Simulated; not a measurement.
# The band structure of Se

Selenium (Se), trigonal, space group P3₁21 (No. 152), a = 4.522 Å and c = 5.045 Å. The bands below were taken from an r²SCAN calculation by the program (a plane-wave cutoff of 500 eV and 9 × 9 × 6 k-points). Dots are the computed points. Zero is the top of the valence band.

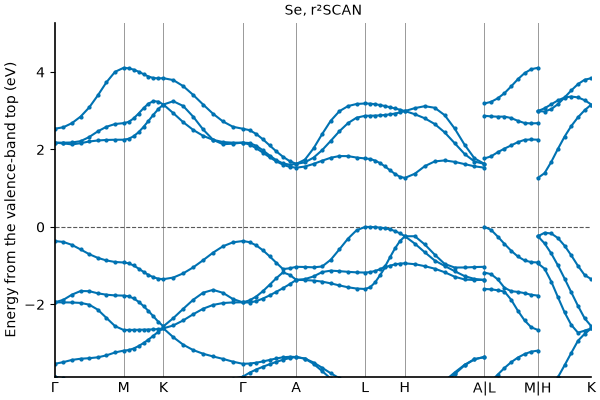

Along this path the valence-band top lies at L and the conduction-band bottom at H. That makes an indirect gap of 1.27 eV. Vertical transitions start at 1.46 eV, between H and L (about 13 % of the way from H). Spin–orbit coupling isn't included.

What the underlying runs cost (r2SCAN, Se, 3 atoms, k-mesh 9×9×6, cutoff 500 eV), all on 2 threads of AMD EPYC 9R45 (Zen 5), shared host:

| run | dense mesh | wall time |
| --- | --- | --- |
| SCF | – | 5 s |
| SCF, dense-mesh levels and bands, from a saved state | 18×18×10 | 18 s |
